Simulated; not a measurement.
# Angle-resolved view of bilayer T-NiO2, part 3 of 4

Wanted: the bands by layer, the work function or ionisation potential, and valence spectra of bilayer T-NiO2.

DFT, LDA+U, plane-wave PAW, default files, scalar-relativistic.

So far, gap on the k-mesh (eV): step 2 (the crystal that the slab is cut from) 1.35.

### 4. Bands by layer (continued)

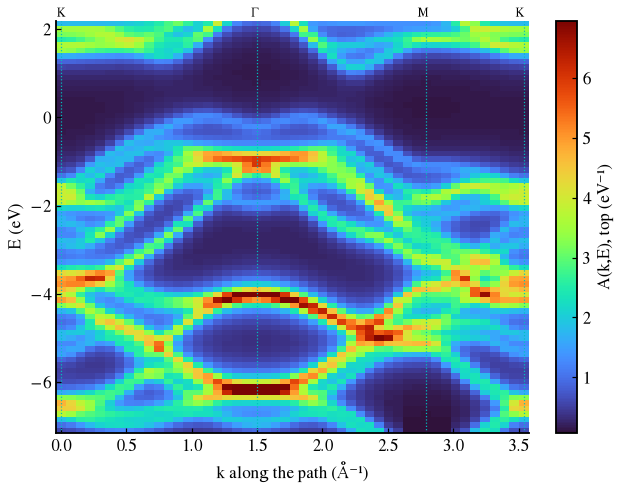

A(k,E), top over k along the path and E. Zero: valence-band maximum.

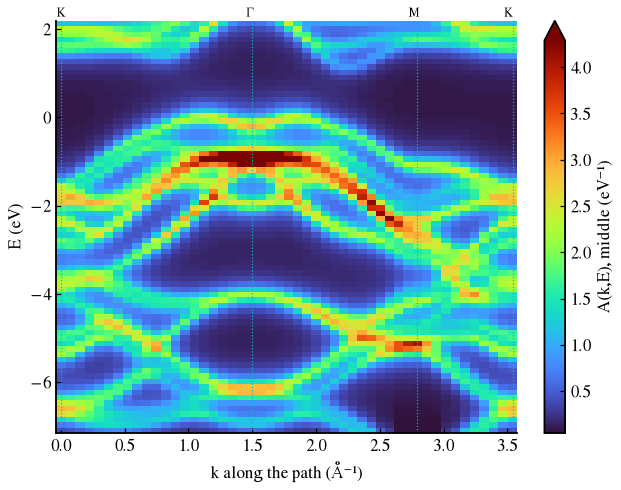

A(k,E), middle over k along the path and E. Zero: valence-band maximum.

Peaks of A(k,E) at the labelled points: for each region the eleven nearest the zero at most, each over 6 % of that point's highest, and the highest may be left out; weight and spread sum the levels within three half widths or 0.3 eV, so near peaks share levels. Peaks of the spectral function, the first 40 of 80 rows:

```
point  weight on  E (eV)  A (1/eV)  weight near the peak  rms spread of levels (eV)
    K      total   -5.33      5.38                     4                      0.197
    K      total   -4.93      5.55                     4                      0.197
    K      total   -4.13        11                     8                      0.163
    K      total   -3.81     12.71                    12                      0.234
    K      total   -3.61     11.99                     8                      0.123
    K      total   -2.83     5.682                     2                          0
    K      total   -2.37     6.045                     2                          0
    K      total   -1.87     11.12                     8                      0.141
    K      total   -1.63     10.84                     8                      0.141
    K      total    1.59     9.624                     8                      0.197
    K      total    1.97     9.621                     8                      0.197
    K        top   -5.33     1.612                 1.251                      0.196
    K        top   -4.93     1.958                 1.251                      0.196
    K        top   -4.13     4.946                 3.485                      0.162
    K        top   -3.81     5.263                 5.189                      0.238
    K        top   -3.61     5.037                 3.325                      0.123
    K        top   -2.83     1.919                 0.653                          0
    K        top   -2.35     1.827                  0.54                          0
    K        top   -1.87     4.207                 3.097                      0.141
    K        top   -1.63      4.23                 3.097                      0.141
    K        top    1.59     3.987                 3.211                      0.197
    K        top    1.97     3.732                 3.211                      0.197
    K     middle   -5.33      2.36                 1.642                      0.194
    K     middle   -4.95      1.83                 1.642                      0.194
    K     middle   -4.13     1.501                  1.27                      0.154
    K     middle   -3.81     2.461                 1.935                      0.211
    K     middle   -3.61     2.159                 1.498                      0.122
    K     middle   -2.83     1.966                 0.732                          0
    K     middle   -2.37     2.575                 0.983                          0
    K     middle   -1.87      3.04                 2.034                       0.14
    K     middle   -1.63      2.67                 2.034                       0.14
    K     middle    1.59     1.949                 1.831                      0.195
    K     middle    1.97     2.467                 1.831                      0.195
    Γ      total   -6.91     5.169                     2                          0
    Γ      total   -6.17     19.87                    10                      0.048
    Γ      total   -4.03     17.14                     8                      0.006
    Γ      total   -1.95     5.023                     2                          0
    Γ      total   -0.95     18.63                    12                       0.11
    Γ      total   -0.19     5.263                     2                          0
    Γ        top   -6.91     2.003                 0.756                          0
```

The DOS has structure finer than the step of the table below, so its rows give means over 2 eV, whole bins alone (the curve runs from -21.2 to 9.18 eV). Peaks (eV: height): total -17.0: 8.93, -4.7: 9.15, -4.2: 9.22, 2.3: 8.33; O 2p -1.6: 5.71, -0.9: 6.12, 1.7: 4.35, 2.3: 5.02; Ni 3d -5.8: 3.45, -4.7: 5.74, -4.2: 6.06, 1.7: 3.44; O 2s -17.0: 8.00; Ni 4s -19.1: 0.358, -18.8: 0.366, -4.7: 0.191, 8.6: 0.145.

* holds the states left over by the projection beside any projected weight of its own. The DOS by E, zero at the valence-band maximum; means over each step; values in states/eV/cell:

| E (eV) | total | O 2p | Ni 3d | O 2s | Ni 4s | Ni 4p* |
| --- | --- | --- | --- | --- | --- | --- |
| -20 | 0.192 | 0.00664 | 0.00216 | 0.119 | 0.0638 | 1.7e-4 |
| -18 | 2.60 | 0.0760 | 0.121 | 2.18 | 0.209 | 0.00647 |
| -16 | 1.21 | 0.00811 | 0.0849 | 1.11 | 0.00121 | 0.00162 |
| -14 | 0 | 0 | 0 | 0 | 0 | 0 |
| -12 | 0 | 0 | 0 | 0 | 0 | 0 |
| -10 | 0 | 0 | 0 | 0 | 0 | 0 |
| -8 | 0.883 | 0.364 | 0.477 | 0.0140 | 0.0228 | 0.00527 |
| -6 | 4.53 | 1.68 | 2.72 | 0.0627 | 0.0425 | 0.0228 |
| -4 | 5.65 | 2.06 | 3.39 | 0.0842 | 0.0872 | 0.0318 |
| -2 | 5.36 | 3.76 | 1.38 | 0.119 | 0.0477 | 0.0586 |
| 0 | 1.57 | 1.38 | 0.157 | 0.0168 | 0.00180 | 0.0115 |
| 2 | 4.00 | 2.25 | 1.64 | 0.0827 | 0.00179 | 0.0237 |
| 4 | 0 | 0 | 0 | 0 | 0 | 0 |
| 6 | 0 | 0 | 0 | 0 | 0 | 0 |
| 8 | 0.325 | 0.00581 | 1.3e-4 | 0.0233 | 0.0554 | 0.240 |

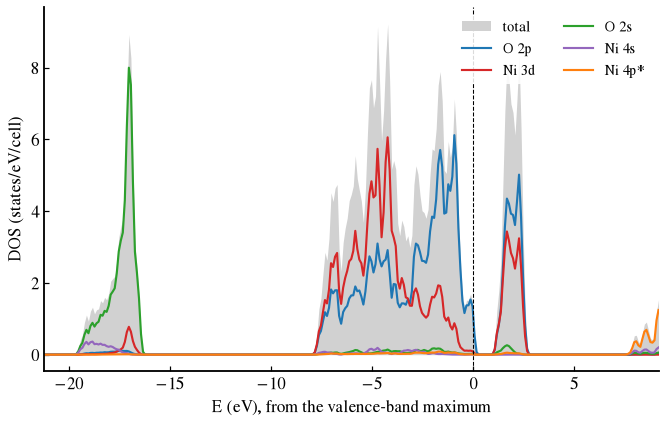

DOS, plotted against E.

Simulated valence spectra by photon energy, shown to 13 eV, since a deeper line would dwarf them at some energies; the 100 % can be that line's tail at the edge; this run's widths, added to any smearing of the DOS itself: Gaussian 0.35 eV, Lorentzian 0.2 eV. The intensity by binding energy, zero at the valence-band maximum; values in % of the maximum within 13 eV:

```csv
binding energy (eV),21.2 eV,40.8 eV,900 eV,1486.7 eV,9251.7 eV
0,21.4,19.9,4.61,4.76,7.26
2,81.3,81.6,41.1,42.7,60.6
4,50.9,62.2,83.4,83.5,73.9
6,39.5,47.4,60.9,61.2,56.9
8,3.54,4.07,4.56,4.68,6.64
10,0.450,0.542,0.663,0.741,1.57
12,-,0.305,0.474,0.617,2.15
```

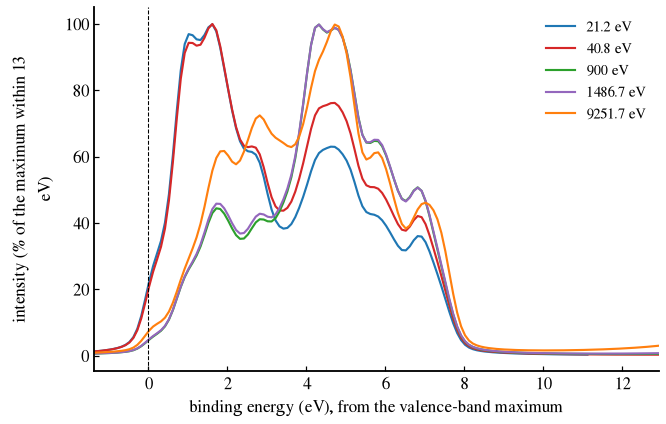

Intensity, plotted against binding energy.

Maxima picked by a test of local sharpness, so broad peaks and shoulders can be missing; peaks within 0.45 eV of a curve's cut are left out. Valence peaks, by row:

```
photon energy (eV)  binding energy (eV)  height (% of the maximum within 13 eV)  main shell  its share (%)
              21.2                6.845                                   36.19        O 2p          87.66
              21.2                4.645                                   63.06        O 2p          86.17
              21.2                1.595                                     100        O 2p          96.94
              21.2                1.045                                   97.14        O 2p          98.24
              40.8                17.04                                   37.08        O 2s          89.06
              40.8                6.845                                   42.23        O 2p          68.91
              40.8                4.695                                   76.29        O 2p          66.35
              40.8                1.595                                     100        O 2p          90.56
              40.8                1.045                                   94.56        O 2p          94.53
               900                16.99                                   142.8        O 2s          93.32
               900                6.845                                   50.73       Ni 3d          91.91
               900                5.745                                   64.85       Ni 3d           91.4
               900                4.745                                   98.88       Ni 3d          92.85
               900                4.295                                     100       Ni 3d          92.65
               900                2.845                                   41.21       Ni 3d          81.65
               900                1.745                                   44.54       Ni 3d          74.69
              1487                17.04                                   231.3        O 2s          95.78
              1487                6.845                                   50.68       Ni 3d          89.81
              1487                5.745                                   65.22       Ni 3d          88.72
              1487                4.745                                   98.89       Ni 3d          90.62
              1487                4.295                                     100       Ni 3d          90.43
              1487                2.845                                   42.84       Ni 3d          76.66
              1487                1.745                                   45.98       Ni 3d          70.62
              9252                17.04                                    1139        O 2s          98.49
              9252                6.995                                   46.14       Ni 3d          42.86
              9252                5.795                                   61.44       Ni 3d          43.88
              9252                4.745                                     100       Ni 3d          41.78
              9252                2.795                                   72.47       Ni 4s           43.5
              9252                1.895                                   61.88        O 2s          52.49
```

From the valence-band maximum. The planar mean, electrostatic potential by z:

```csv
z (Å),"planar mean, electrostatic potential (eV)"
0,8.48
2,8.48
4,8.48
6,8.45
8,-8.37
10,-1.77
12,-9.32
14,-0.425
16,8.48
18,8.48
20,8.48
```

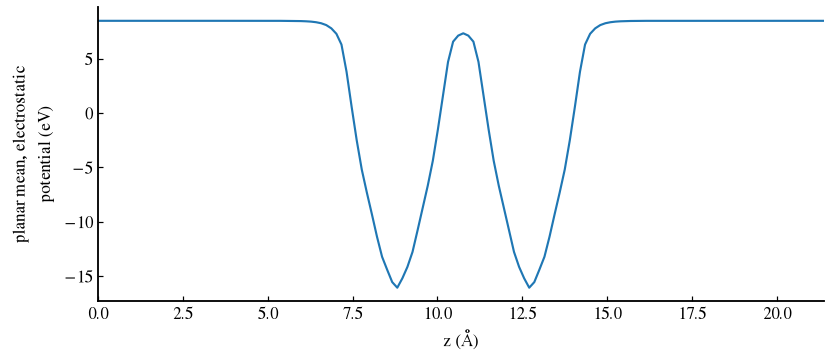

Planar mean, electrostatic potential against z.

The intensity has structure finer than the step of the table below, so its rows give means over 2 eV, whole bins alone (the curve runs from -21.2 to 1.38 eV). Peaks (eV: height): O K -4.6: 56.4, -1.5: 99.9; O K, E along x -4.6: 74.3, -2.7: 75.0, -1.2: 77.5; O K, E along y -4.6: 74.3, -2.7: 75.0, -1.2: 77.5; O K, E along z -5.8: 33.6, -1.6: 157; Ni L-alpha -4.6: 99.9.

Shapes are the site's partial DOS without matrix elements, which overweights lines from ligand s bands. Intensity against emission energy less the core level's binding energy, zero at the valence-band maximum; means over each step; values in % of the unpolarised maximum:

```
emission energy less the core level's binding energy (eV)    O K  O K, E along x  O K, E along y  O K, E along z  Ni L-alpha
                                                      -20  0.223          0.0788          0.0788           0.513       0.313
                                                      -18   1.59           0.711           0.711            3.34        2.88
                                                      -16  0.332           0.162           0.162           0.672        2.37
                                                      -14  0.108           0.108           0.108           0.108       0.487
                                                      -12  0.168           0.176           0.176           0.150       0.707
                                                      -10  0.353           0.380           0.380           0.297        1.56
                                                       -8   9.00            10.0            10.0            6.98        15.8
                                                       -6   36.8            40.9            40.9            28.6        65.1
                                                       -4   46.7            61.0            61.0            18.1        77.5
                                                       -2   79.9            70.0            70.0            99.8        33.9
                                                        0   31.0            18.5            18.5            56.2        6.83
```

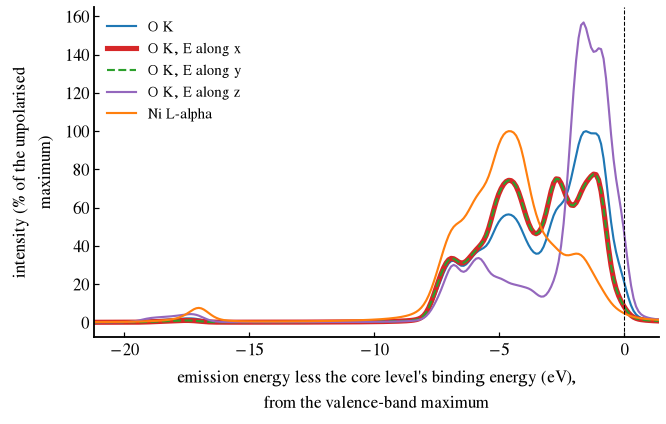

Intensity against emission energy less the core level's binding energy.

Sums over each group's atoms; left-over states aren't shared out by site. Site centres, by row:

```
       group  element  shell  occupied states  centre of occupied part (eV)  centre up to the window's top (eV)
     layer 1        O     2s            1.852                        -16.27                              -15.68
     layer 1        O     2p            4.673                        -3.211                              -2.206
     layer 2       Ni     4s            0.476                        -12.49                               -9.63
     layer 2       Ni     3d            8.335                        -4.842                              -3.731
     layer 3        O     2s            1.854                        -16.33                              -15.76
     layer 3        O     2p            4.663                        -3.351                              -2.307
      middle        O     2s            1.854                        -16.33                              -15.76
      middle        O     2p            4.663                        -3.351                              -2.307
other layers       Ni     4s            0.476                        -12.49                               -9.63
other layers       Ni     3d            8.335                        -4.842                              -3.731
other layers        O     2s            1.852                        -16.27                              -15.68
other layers        O     2p            4.673                        -3.211                              -2.206
```

Window up to 9.2 eV. Shell moments, by row:

| element | shell | occupied states an atom | centre of occupied part (eV) | rms width of occupied part (eV) | centre up to the window's top (eV) | rms width up to the window's top (eV) |
| --- | --- | --- | --- | --- | --- | --- |
| O | 2s | 1.853 | -16.3 | 3.833 | -15.72 | 5.056 |
| O | 2p | 4.668 | -3.281 | 2.493 | -2.256 | 3.066 |
| Ni | 4s | 0.476 | -12.49 | 7.079 | -9.63 | 9.75 |
| Ni | 4p* | 0.1381 | -4.141 | 3.881 | 4.932 | 6.022 |
| Ni | 3d | 8.335 | -4.842 | 2.556 | -3.731 | 3.427 |

Shapes are the site's partial DOS without matrix elements, which overweights lines from ligand s bands. Emission peaks, by row:

```
          line  energy (eV)  height (%)
           O K       -6.845       32.27
           O K       -4.645       56.45
           O K       -1.545         100
O K, E along x       -6.895        33.5
O K, E along x       -4.595       74.33
O K, E along x       -2.695       75.26
O K, E along x       -1.195       77.65
O K, E along y       -6.895        33.5
O K, E along y       -4.595       74.33
O K, E along y       -2.695       75.26
O K, E along y       -1.195       77.65
O K, E along z       -6.795       30.04
O K, E along z       -5.845        33.7
O K, E along z       -1.645         157
O K, E along z      -0.9945       143.5
    Ni L-alpha       -17.04       7.566
    Ni L-alpha       -4.595         100
    Ni L-alpha       -1.895       35.94
```

Recipe: projected DOS times atomic cross section and asymmetry factor (linear light, 0° from the polarisation), occupied states only, Fermi edge at 77 K, a Lorentzian width of 0.2 eV growing by 0 eV per eV of binding energy, and a resolution of 0.35 eV. Each atom is damped by exp[−depth/(λ cos θ)], θ = 30° from the normal, λ from the universal curve. Curves are cut 10 eV under the photon energy, above any shell that the free atom's threshold puts out of reach, or at the lower edge of the window: 11.2 eV at 21.2 eV, 21.2 eV at 40.8 eV, 21.2 eV at 900 eV, 21.2 eV at 1486.7 eV and 21.2 eV at 9251.7 eV. A star in tables and legends marks shells that hold the states left over by the projection (0.5 % of the filled ones), a stand-in for orbitals that the files don't project on. Matrix elements of the solid and inelastic losses aren't modelled, nor non-dipole terms, which matter above 3 keV.

Share of each shell in the spectrum's area (%), by photon energy:

| shell | 21.2 eV | 40.8 eV | 900 eV | 1486.7 eV | 9251.7 eV |
| --- | --- | --- | --- | --- | --- |
| O 2s | 0.0 | 9.3 | 33.6 | 45.8 | 77.7 |
| O 2p | 92.3 | 71.9 | 5.2 | 3.9 | 0.8 |
| Ni 4s | 0.0 | 0.2 | 1.2 | 2.3 | 13.9 |
| Ni 3d | 7.6 | 18.6 | 59.9 | 47.9 | 7.5 |

Cross sections used, in Mb an electron:

| shell | 21.2 eV | 40.8 eV | 900 eV | 1486.7 eV | 9251.7 eV |
| --- | --- | --- | --- | --- | --- |
| O 2s | - | 0.40 | 0.0034 | 9.4e-4 | 4.8e-6 |
| O 2p | 2.7 | 1.6 | 3.7e-4 | 6.3e-5 | 5.3e-8 |
| Ni 4s | 0.034 | 0.053 | 9.2e-4 | 3.6e-4 | 6.7e-6 |
| Ni 3d | 0.56 | 1.1 | 0.0038 | 6.8e-4 | 4.6e-7 |

Regions along c: top from 12.1 to 17.6 Å, middle from 9.2 to 12.1 Å. The top region's edge passes close to a layer, so the weights are only a guide.

States with weight above 0.08 nearest the zero at K of the zone, within the window kept, -7.4 to 2.2 eV (levels that the program groups as degenerate share a row):

```csv
E (eV),"weight, total","weight, top","weight, middle",spin
-2.37,1.00,0.27,0.49,down
-2.37,1.00,0.27,0.49,up
-1.89,2.00,0.76,0.55,down
-1.89,2.00,0.76,0.55,up
-1.61,2.00,0.79,0.47,down
-1.61,2.00,0.79,0.47,up
1.57,2.00,0.84,0.39,down
1.57,2.00,0.84,0.39,up
1.97,2.00,0.77,0.53,down
1.97,2.00,0.77,0.53,up
```

States with weight above 0.08 nearest the zero at Γ of the zone, within the window kept, -7.4 to 2.2 eV (levels that the program groups as degenerate share a row):

| E (eV) | weight, total | weight, top | weight, middle | spin |
| --- | --- | --- | --- | --- |
| -1.15 | 1.00 | 0.47 | 0.07 | down |
| -1.15 | 1.00 | 0.47 | 0.07 | up |
| -1.14 | 1.00 | 0.47 | 0.08 | down |
| -1.14 | 1.00 | 0.47 | 0.08 | up |
| -0.98 | 2.00 | 0.58 | 0.90 | down |
| -0.98 | 2.00 | 0.58 | 0.90 | up |
| -0.88 | 2.00 | 0.59 | 0.87 | down |
| -0.88 | 2.00 | 0.59 | 0.87 | up |
| -0.20 | 1.00 | 0.23 | 0.61 | down |
| -0.20 | 1.00 | 0.23 | 0.61 | up |

The largest force component on a free atom is 0.081 eV/Å. The relaxation held a dispersion term that this run leaves out, so the two needn't agree; the term doesn't enter the levels. The starting moments died away, so the state found is non-magnetic.

The run (SCF, states at listed k-points, fields at the nuclei and DOS, LDA+U, spin-polarised, NiO2, 6 atoms, k-mesh 12×12×1, cutoff 420 eV) took 14 s on 4 threads of Arm Neoverse V2, shared host.

[end of part 3 of 4]

[Logs are printed without paths, hosts, clocks, repeated set-up lines and the standing remarks that a program may print on its own settings, such as how far it seeks lower states.]

[Hosts, paths, dates, database ids (printed as entryN), source tags and the programs' standing remarks are cut or masked in the printed files.]

[Maps of the electrostatic potential energy from the program leave out the sawtooth potential of an applied field or a dipole correction, so their vacuum need not be flat; work functions include it.]
